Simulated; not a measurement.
**TbCl: what a guessed cell relaxes into**

Where does this trial cell of TbCl go when cell and atoms are let free?

Computed with an electronic-structure code (DFT PBE, scalar-relativistic, plane waves, PAW; 4f electrons in the core of a trivalent norm-conserving potential, unless a step's input says otherwise).

## Step 1: The system as given

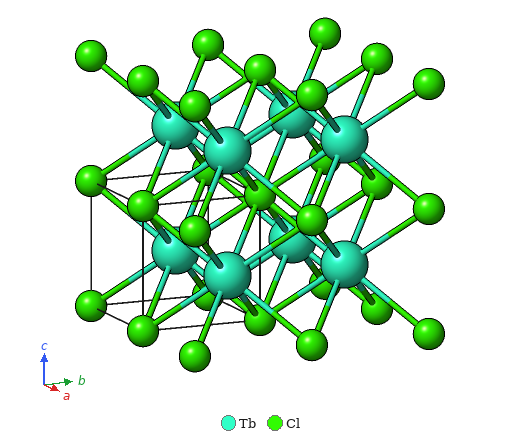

Start, viewed slightly off an axis; terbium teal, chlorine green. 2×2×2 cells are drawn. Atoms on the faces are drawn again on the opposite ones.

Structure file:

```
Tb Cl
1.0
     3.84736    0.00000    0.00000
     0.00000    3.84736    0.00000
     0.00000    0.00000    3.84736
Tb Cl
1 1
Direct
  0.50000 0.50000 0.50000
  0.00000 0.00000 0.00000
```

Recipe of the guess: species swapped into a database cell of NdAu (Pm-3m, No. 221), with Tb on the Nd sites and Cl on the Au sites. Its size is a rough estimate.

## Step 2: A first look at the guess

input.yaml reads:

```yaml
crystal:
  lattice:
    - [3.84735638, 0.0, 0.0]
    - [0.0, 3.84735638, 0.0]
    - [0.0, 0.0, 3.84735638]
  atoms:
    - { symbol: Tb, position: [0.5, 0.5, 0.5] }
    - { symbol: Cl, position: [0.0, 0.0, 0.0] }
basis:
  ecutwfc: 690
kpoints:
  mp_grid: { grid: [4, 4, 4] }
hamiltonian:
  xc: pbe
  pseudopotentials:
    kind: paw
    paw: { Tb: "pseudopotentials/pbe/nc/lanthanide_3plus/Tb.nc.paw" }
scf:
  occupations: { method: gaussian, width: 0.1 }
  lower_state_search: "off"
output:
  forces: true
  stress: true
  eigenvalues: true
```

The run is started by

```console
> dft run input.yaml --threads 1 --pin off --max-ram 2560MiB --backend cpu --events-out ev --progress --plain --runs-dir out
```

Log, shortened:

```text
Warning: RAYON_NUM_THREADS=1 ignored (pool sized by the plan → 1); use --threads N
Tb: read from a norm-conserving record beside PAW files; such a site has no one-centre terms, and under a hybrid no exact exchange with its core (scaled_semilocal), whatever hamiltonian.pseudopotentials.frozen_core_exchange says
[...]
Pseudopotentials: kind: paw
Pseudopotential: Tb, nc, valence charge 11, recommended cutoff 680.284656 eV (normal), <dir>
Pseudopotential: Cl, paw, valence charge 7, recommended cutoff 420 eV (normal), Cl.paw
Functional definition: PBE
[...]
Crystal: 2 atoms, lattice volume = 56.949 Å³
Basis set: ecut = 690 eV, 2325 PW (Γ), exchange–correlation on 72×72×72 points (8 copies of the dense FFT grid, shifted against one another)
Bands: 13, of which v1, the nominal top of the filled ones, is band 9 counted from 1 (8 counted from 0)
Symmetry: 48 space group operations
Space group: Pm-3m (ITA 221), of the structure as read, at distance tolerance 3.8e-5 Å
k-points: 10 of 64
[...]
SCF iter   1: F=—  HF=-2241.319336 eV  |F-HF|=—  |Δ(HF+E_count)|=         —  Δρ=1.68e-2  dr2=1.78e-1  ethr=3.10e-3  ⟨swp⟩=6.6  Hψ=713  notcnv=0
[...]
SCF iter   7: F=-2241.319489 eV  HF=-2241.319489 eV  |F-HF|=4.42e-9  |Δ(HF+E_count)|=   1.22e-7  Δρ=5.19e-6  dr2=1.15e-8  ethr=5.56e-10  ⟨swp⟩=8.1  Hψ=796  notcnv=0
[...]
SCF converged after 7 iterations
Free energy (F): -2241.319489 eV
[...]
E sigma→0 (E₀):  -2241.310177 eV
Entropy (-TS):   -0.018624 eV (-9.312 meV/atom)
Fermi energy:    9.114424 eV
[...]
--- Forces (eV/Å), atoms counted from 1 ---
  atom   1  Tb     0.00000000    -0.00000000     0.00000000
  atom   2  Cl    -0.00000000     0.00000000     0.00000000
[...]
--- Stress (GPa, compression-positive) ---
       -5.879743       0.000000      -0.000000
        0.000000      -5.879743       0.000000
        0.000000       0.000000      -5.879743
  P = ⅓ Tr σ = -5.8797 GPa (-58.797 kbar)
--- Band table (eV; the first three rows and the last of 10) ---
  k-point 0: bands = ["-38.3498", "-14.9154", "-14.9154", "-14.9154", "-8.3914", "3.9775", "3.9775", "3.9775", "6.8916", "7.9192", "7.9192", "11.7380", "11.7380"]
[...]
```

Run time: 2.4 s. Hardware: 1 thread of Intel Xeon at 2.50GHz (Skylake/Cascade Lake), shared host; peak memory 0.31 GiB.

From the probe: pressure -5.9 GPa, largest force 0.00 eV/Å, gap on this mesh none (metal). A cheap, loose relaxation comes first.

## Step 3: A loose first relaxation

input.yaml, as its differences from that of step 2:

```diff
@@ -24 +24,6 @@
   eigenvalues: true
+relax:
+  adjacent_minimum: "off"
+  f_tol: 0.04
+  max_steps: 70
+  cell: { stress_tol: 0.4 }
```

The run is started by

```console
> dft run input.yaml --threads 1 --pin off --max-ram 2560MiB --backend cpu --events-out ev --progress --plain --runs-dir out
```

Log:

```text
Warning: RAYON_NUM_THREADS=1 ignored (pool sized by the plan → 1); use --threads N
Tb: read from a norm-conserving record beside PAW files; such a site has no one-centre terms, and under a hybrid no exact exchange with its core (scaled_semilocal), whatever hamiltonian.pseudopotentials.frozen_core_exchange says
Engine: dft, x86_64-unknown-linux-gnu
Pseudopotentials: kind: paw
Pseudopotential: Tb, nc, valence charge 11, recommended cutoff 680.284656 eV (normal), <dir>
Pseudopotential: Cl, paw, valence charge 7, recommended cutoff 420 eV (normal), Cl.paw
Functional definition: PBE
  parameter kappa = 0.804
  parameter beta = 0.06672455060314922
  exchange = pbe_x(kappa = kappa, mu = beta*pi^2/3)
  correlation = pbe_c(beta = beta)
Crystal: 2 atoms, lattice volume = 56.949 Å³
Basis set: ecut = 690 eV, 2325 PW (Γ), exchange–correlation on 72×72×72 points (8 copies of the dense FFT grid, shifted against one another)
Bands: 13, of which v1, the nominal top of the filled ones, is band 9 counted from 1 (8 counted from 0)
Symmetry: 48 space group operations
Space group: Pm-3m (ITA 221), of the structure as read, at distance tolerance 3.8e-5 Å
k-points: 10 of 64
Non-local potential: Tb, projectors of the file, l = 0: 2, l = 1: 2, l = 2: 2, l = 3: 1
Non-local potential: Cl, projectors of the file, l = 0: 2, l = 1: 2, l = 2: 2
PAW form: soft (Blöchl's): semilocal exchange-correlation on the pseudo side does not see the compensation charge
PAW one-centre angular grid: Cl, 110 points (default); XC on 64 Gauss nodes
Initial density: superposition of atomic densities (chi_scale 0.1, normalization cell)
Initial wavefunctions: pseudopotential atomic-orbital guess
Functional: x = pbe(κ = 0.804, μ = 0.2195149727645171), c = pbe(β = 0.06672455060314922)
SCF iter   1: F=—  HF=-2241.319336 eV  |F-HF|=—  |Δ(HF+E_count)|=         —  Δρ=1.68e-2  dr2=1.78e-1  ethr=3.10e-3  ⟨swp⟩=6.6  Hψ=713  notcnv=0
preconditioner: auto → none  [insulator: Δε(μ)=0.104 eV  Ē_g=6.229 eV  σ=0.100 eV  W_gap=0.54  n_scr=6 (ndim 8)  ℏωp=13.9 eV  f_vac=0.000  D(μ)=2.88/eV (n_scr^D=26)  ε∞_Penn≈6.0]
SCF iter   2: F=—  HF=-2241.314689 eV  |F-HF|=—  |Δ(HF+E_count)|=   4.65e-3  Δρ=1.02e-2  dr2=4.44e-2  ethr=9.91e-4  ⟨swp⟩=3.3  Hψ=311  notcnv=0  defer=2
SCF iter   3: F=—  HF=-2241.314639 eV  |F-HF|=—  |Δ(HF+E_count)|=   5.05e-5  Δρ=5.12e-3  dr2=8.85e-3  ethr=2.47e-4  ⟨swp⟩=2.7  Hψ=181  notcnv=0  defer=2
SCF iter   4: F=—  HF=-2241.318900 eV  |F-HF|=—  |Δ(HF+E_count)|=   4.26e-3  Δρ=1.80e-3  dr2=1.20e-3  ethr=4.92e-5  ⟨swp⟩=2.3  Hψ=193  notcnv=0  defer=2
SCF iter   5: F=—  HF=-2241.319463 eV  |F-HF|=—  |Δ(HF+E_count)|=   5.63e-4  Δρ=3.40e-4  dr2=4.57e-5  ethr=6.66e-6  ⟨swp⟩=2.4  Hψ=189  notcnv=0  defer=2
SCF iter   6: F=—  HF=-2241.319489 eV  |F-HF|=—  |Δ(HF+E_count)|=   2.65e-5  Δρ=2.61e-5  dr2=2.69e-7  ethr=2.54e-7  ⟨swp⟩=2.7  Hψ=226  notcnv=0  defer=2
SCF iter   7: F=-2241.319489 eV  HF=-2241.319489 eV  |F-HF|=4.42e-9  |Δ(HF+E_count)|=   1.22e-7  Δρ=5.19e-6  dr2=1.15e-8  ethr=5.56e-10  ⟨swp⟩=8.1  Hψ=796  notcnv=0
SCF 1 converged in 7 iterations: F = -2241.319489 eV  dr2 = 1.15e-8
relax step   1: F+E_penalty+E_count = -2241.31948897 eV  Δ(F+E_penalty+E_count) = +0.000e0 eV  max|allowed force component| = 1.448e-29 eV/Å  Δτ_max = 0.0000 Å  P = -5.880 GPa  Ω = 56.949 Å³  (7 SCF iters, dr2 threshold 1.00e-7 eV, accepted)
Crystal: 2 atoms, lattice volume = 49.335 Å³
Basis set: ecut = 690 eV, 2007 PW (Γ), exchange–correlation on 72×72×72 points (8 copies of the dense FFT grid, shifted against one another)
Initial density: handed on by an earlier stage of this run
Initial wavefunctions: those handed on with the density
iter 1 solved again at ethr=3.57e-4 eV; its pass at ethr=3.10e-3 eV (dr2=6.43e-2 eV) is discarded
SCF iter   1: F=—  HF=-2241.560822 eV  |F-HF|=—  |Δ(HF+E_count)|=         —  Δρ=7.68e-3  dr2=6.41e-2  ethr=3.57e-4  ⟨swp⟩=1.3  Hψ=992  notcnv=0
preconditioner: auto → none  [insulator: Δε(μ)=0.135 eV  Ē_g=6.616 eV  σ=0.100 eV  W_gap=0.58  n_scr=6 (ndim 8)  ℏωp=15.0 eV  f_vac=0.000  D(μ)=2.34/eV (n_scr^D=18)  ε∞_Penn≈6.1]
SCF iter   2: F=—  HF=-2241.543668 eV  |F-HF|=—  |Δ(HF+E_count)|=   1.72e-2  Δρ=4.21e-3  dr2=1.03e-2  ethr=3.56e-4  ⟨swp⟩=2.9  Hψ=246  notcnv=0
SCF iter   3: F=—  HF=-2241.541267 eV  |F-HF|=—  |Δ(HF+E_count)|=   2.40e-3  Δρ=1.52e-3  dr2=9.04e-4  ethr=5.74e-5  ⟨swp⟩=2.2  Hψ=215  notcnv=0
SCF iter   4: F=—  HF=-2241.541346 eV  |F-HF|=—  |Δ(HF+E_count)|=   7.88e-5  Δρ=1.71e-4  dr2=1.38e-5  ethr=5.02e-6  ⟨swp⟩=2.4  Hψ=191  notcnv=0
SCF iter   5: F=—  HF=-2241.541343 eV  |F-HF|=—  |Δ(HF+E_count)|=   3.29e-6  Δρ=4.09e-5  dr2=4.82e-7  ethr=7.69e-8  ⟨swp⟩=2.6  Hψ=229  notcnv=0
SCF iter   6: F=-2241.541343 eV  HF=-2241.541343 eV  |F-HF|=3.41e-9  |Δ(HF+E_count)|=   3.73e-7  Δρ=5.20e-6  dr2=1.10e-8  ethr=1.11e-9  ⟨swp⟩=6.6  Hψ=754  notcnv=0
SCF 2 converged in 6 iterations: F = -2241.541343 eV  dr2 = 1.10e-8
relax step   2: F+E_penalty+E_count = -2241.54134306 eV  Δ(F+E_penalty+E_count) = -2.219e-1 eV  max|allowed force component| = 1.101e-30 eV/Å  Δτ_max = 0.0000 Å  P = -2.790 GPa  Ω = 49.335 Å³  energy of the carried Pulay correction = +1.895e-4 eV  (6 SCF iters, dr2 threshold 2.00e-7 eV, accepted)
Crystal: 2 atoms, lattice volume = 44.038 Å³
Basis set: ecut = 690 eV, 1839 PW (Γ), exchange–correlation on 72×72×72 points (8 copies of the dense FFT grid, shifted against one another)
iter 1 solved again at ethr=3.72e-4 eV; its pass at ethr=3.10e-3 eV (dr2=6.70e-2 eV) is discarded
SCF iter   1: F=—  HF=-2241.587519 eV  |F-HF|=—  |Δ(HF+E_count)|=         —  Δρ=8.75e-3  dr2=6.70e-2  ethr=3.72e-4  ⟨swp⟩=1.7  Hψ=993  notcnv=0
preconditioner: auto → none  [metal: Δε(μ)=0.084 eV  Ē_g=7.183 eV  σ=0.100 eV  W_gap=0.41  n_scr=6 (ndim 8)  ℏωp=15.8 eV  f_vac=0.000  D(μ)=4.70/eV (n_scr^D=80)]
SCF iter   2: F=—  HF=-2241.573068 eV  |F-HF|=—  |Δ(HF+E_count)|=   1.45e-2  Δρ=5.05e-3  dr2=1.67e-2  ethr=3.72e-4  ⟨swp⟩=2.8  Hψ=238  notcnv=0
SCF iter   3: F=—  HF=-2241.568423 eV  |F-HF|=—  |Δ(HF+E_count)|=   4.64e-3  Δρ=1.14e-3  dr2=4.13e-4  ethr=9.27e-5  ⟨swp⟩=2.0  Hψ=228  notcnv=0
SCF iter   4: F=—  HF=-2241.568495 eV  |F-HF|=—  |Δ(HF+E_count)|=   7.20e-5  Δρ=1.63e-4  dr2=1.78e-5  ethr=2.30e-6  ⟨swp⟩=2.7  Hψ=235  notcnv=0
SCF iter   5: F=—  HF=-2241.568494 eV  |F-HF|=—  |Δ(HF+E_count)|=   1.96e-6  Δρ=5.01e-5  dr2=1.07e-6  ethr=9.89e-8  ⟨swp⟩=2.4  Hψ=189  notcnv=0
SCF iter   6: F=-2241.568494 eV  HF=-2241.568494 eV  |F-HF|=6.74e-9  |Δ(HF+E_count)|=   3.02e-7  Δρ=6.08e-6  dr2=1.66e-8  ethr=1.11e-9  ⟨swp⟩=6.9  Hψ=800  notcnv=0
SCF 3 converged in 6 iterations: F = -2241.568494 eV  dr2 = 1.66e-8
relax step   3: F+E_penalty+E_count = -2241.56849382 eV  Δ(F+E_penalty+E_count) = -2.715e-2 eV  max|allowed force component| = 3.139e-30 eV/Å  Δτ_max = 0.0000 Å  P = +0.040 GPa  Ω = 44.038 Å³  energy of the carried Pulay correction = +3.382e-4 eV  (6 SCF iters, dr2 threshold 2.00e-7 eV, accepted)
Basis set: ecut = 690 eV, 1839 PW (Γ), exchange–correlation on 64×64×64 points (8 copies of the dense FFT grid, shifted against one another)
Initial wavefunctions: pseudopotential atomic-orbital guess (no wavefunctions were taken with the density)
iter 1 solved again at ethr=1.59e-6 eV; its pass at ethr=3.10e-3 eV (dr2=2.86e-4 eV) is discarded
SCF iter   1: F=—  HF=-2241.568292 eV  |F-HF|=—  |Δ(HF+E_count)|=         —  Δρ=5.80e-5  dr2=9.68e-8  ethr=1.59e-6  ⟨swp⟩=4.0  Hψ=1208  notcnv=0
eigensolver tolerance schedule: the retry pair's looser diagonalisation over-reported the residual by 2957.55 of it (diagonalisation noise at an unbounded share of the residual, at the tolerance the schedule requests for it); recorded, not acted on — ethr = c·dr2/N_el stays at c = 1.0e-1
preconditioner: auto → none  [insulator: Δε(μ)=0.446 eV  Ē_g=7.547 eV  σ=0.100 eV  W_gap=0.52  n_scr=6 (ndim 8)  ℏωp=15.8 eV  f_vac=0.000  D(μ)=4.70/eV (n_scr^D=80)  ε∞_Penn≈5.4]
SCF iter   2: F=—  HF=-2241.568291 eV  |F-HF|=—  |Δ(HF+E_count)|=   5.16e-7  Δρ=2.94e-5  dr2=2.74e-8  ethr=5.38e-10  ⟨swp⟩=3.2  Hψ=258  notcnv=0
SCF iter   3: F=—  HF=-2241.568291 eV  |F-HF|=—  |Δ(HF+E_count)|=   2.30e-7  Δρ=8.50e-6  dr2=1.58e-8  ethr=1.52e-10  ⟨swp⟩=2.2  Hψ=219  notcnv=0
SCF iter   4: F=-2241.568291 eV  HF=-2241.568291 eV  |F-HF|=9.91e-11  |Δ(HF+E_count)|=   1.24e-8  Δρ=7.23e-7  dr2=1.12e-10  ethr=7.11e-12  ⟨swp⟩=5.3  Hψ=739  notcnv=0
SCF 4 converged in 4 iterations: F = -2241.568291 eV  dr2 = 1.12e-10
relax step   4: F+E_penalty+E_count = -2241.56829139 eV  Δ(F+E_penalty+E_count) = +2.024e-4 eV  max|allowed force component| = 8.349e-30 eV/Å  Δτ_max = 0.0000 Å  P = +0.039 GPa  Ω = 44.038 Å³  stress off target by 3.89e-2 GPa  SCF on the basis re-selected at this cell (its energy is not comparable with the rows above)  (4 SCF iters)
basis re-selected at this cell: Δ(F+E_penalty+E_count) = +2.024e-4 eV, ΔP = -0.001 GPa vs the last step (what re-selecting the basis moved, of the pressure what is left beyond the Pulay correction that the steps carried, after the strain that the cell walked since its last selection, with what the two solves' SCF thresholds leave and, on support functions, any second-order correction that the steps lacked; it is no measure of the basis error at this ecutwfc). The dense FFT grid was sized anew with the basis: this SCF ran on 32×32×32 points, the steps before it on 36×36×36, so part of this shift can come from that change (see relax.cell in the input reference). This SCF's stress stands 3.89e-2 GPa from its target on what of the cell is left free (relax.cell.stress_tol is 4.00e-1 GPa) and its largest allowed force component is 8.35e-30 eV/Å (relax.f_tol is 4.00e-2 eV/Å): within both
SCF converged after 4 iterations
Free energy (F): -2241.568291 eV
Harris-Foulkes:  -2241.568291 eV  (|F-HF|=9.91e-11)
Internal energy: -2241.544771 eV  (E = F + TS)
E sigma→0 (E₀):  -2241.556531 eV
Entropy (-TS):   -0.023521 eV (-11.760 meV/atom)
Fermi energy:    12.975193 eV
--- Per-component energies (eV) ---
  E_band       = -88.608167
  E_kinetic    = 445.304471
  E_local      = -625.553325  (includes V_loc(G=0)·N_el)
  E_nonlocal   = 59.903476
  E_hartree    = 174.851607
  E_xc         = -401.706306
  E_vxc        = -321.225841  (∫ρ·V_xc dr)
  E_paw        = -659.142950  (= ΣΔE_a)
  E_vpaw       = 3.259988  (= ΣTr[D̂ρ^β])
  E_aug_tail   = 0.000007  (compensation charges beyond the density's cutoff)
  E_ewald      = -1235.201751
  E_smearing   = -0.023521  (= −TS)
  E_closure    = -0.000000  (closes the sum)
  Σ components = -2241.568291   (vs F -2241.568291, Δ=0.00e0)
--- Forces (eV/Å), atoms counted from 1 ---
  atom   1  Tb    -0.00000000     0.00000000     0.00000000
  atom   2  Cl    -0.00000000     0.00000000    -0.00000000
  max |Σ_I F_I| component: 2.12e-29 eV/Å
--- Stress (GPa, compression-positive) ---
        0.038917      -0.000000       0.000000
       -0.000000       0.038917       0.000000
        0.000000       0.000000       0.038917
  P = ⅓ Tr σ = 0.0389 GPa (0.389 kbar)
--- Band table (eV; the first three rows and the last of 10) ---
  k-point 0: bands = ["-34.2748", "-10.8449", "-10.8449", "-10.8449", "-6.2621", "6.6827", "6.6827", "6.6827", "10.6430", "10.6430", "11.1081", "15.8297", "15.8297"]
  k-point 1: bands = ["-34.2622", "-11.1403", "-10.8203", "-10.8203", "-5.9466", "5.0481", "6.5522", "6.5522", "11.1165", "12.3977", "13.0098", "15.7970", "15.7970"]
  k-point 2: bands = ["-34.2496", "-11.4088", "-10.7956", "-10.7956", "-5.6323", "3.9339", "6.4162", "6.4162", "11.7773", "14.4636", "15.2948", "15.9920", "15.9920"]
  k-point 9: bands = ["-34.2015", "-11.1700", "-11.1700", "-11.1700", "-5.4096", "4.5519", "4.5519", "4.5519", "15.7755", "15.7755", "15.7755", "15.9409", "15.9409"]
--- Relaxed structure (3 steps of the walk, 3 accepted, 1 SCFs on fresh bases) ---
  F+E_penalty+E_count = -2241.56829139 eV   max|allowed force component| = 8.349e-30 eV/Å   (the final SCF, on the basis selected at the relaxed cell)
  cell:  # Å, volume = 44.0375 Å³
    - [3.531351314519453, -2.1847267806642707e-33, -1.5407439555097887e-33]
    - [-1.1575641436577448e-33, 3.5313513145194535, -2.5679065925163143e-34]
    - [-1.5407439555097887e-33, -2.5679065925163143e-34, 3.5313513145194535]
  atoms:
    - { symbol: Tb, position: [0.49999999999999994, 0.5, 0.5] }
    - { symbol: Cl, position: [2.6697881234660293e-34, -3.6501009500929466e-36, -4.171543942961199e-36] }
```

Wall time 8.8 s (1 thread of Intel Xeon at 2.50GHz (Skylake/Cascade Lake), shared host); peak memory 0.33 GiB.

The steps of the relaxation:

| step | E - E(step 1) (eV/cell) | largest force component (eV/Å) | pressure (GPa) | volume (Å³) |
| --- | --- | --- | --- | --- |
| 1 | 0.0000 | 0.0000 | -5.88 | 56.95 |
| 2 | -0.2219 | 0.0000 | -2.79 | 49.33 |
| 3 | -0.2490 | 0.0000 | 0.04 | 44.04 |
| 4 | -0.2488 | 0.0000 | 0.04 | 44.04 |

Step 1 is the start. Step 4 repeats the geometry before it on a plane-wave basis chosen anew for that cell, so its energy need not be comparable with the rows above.

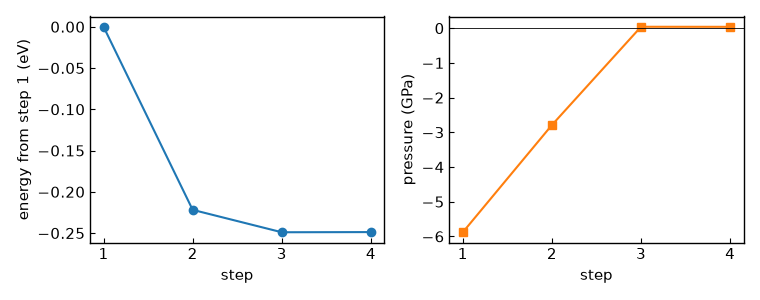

Energy and pressure along the relaxation.

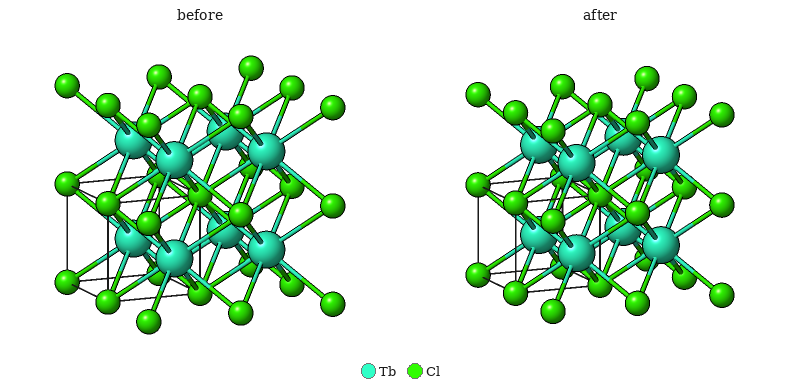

The structure before (left) and after (right) the relaxation, drawn at the same scale.

|  | before | after | change |
| --- | --- | --- | --- |
| a (Å) | 3.847 | 3.531 | -8.2 % |
| b (Å) | 3.847 | 3.531 | -8.2 % |
| c (Å) | 3.847 | 3.531 | -8.2 % |
| volume (Å³/atom) | 28.47 | 22.02 | -22.7 % |
| shortest distance (Å) | 3.332 | 3.058 | -8.2 % |
| space group (0.01 Å) | Pm-3m | Pm-3m | same |

Forces and stress were held to the start's 48 operations: a distortion of lower symmetry was not tested.

(Continued in part 2 of 2.)
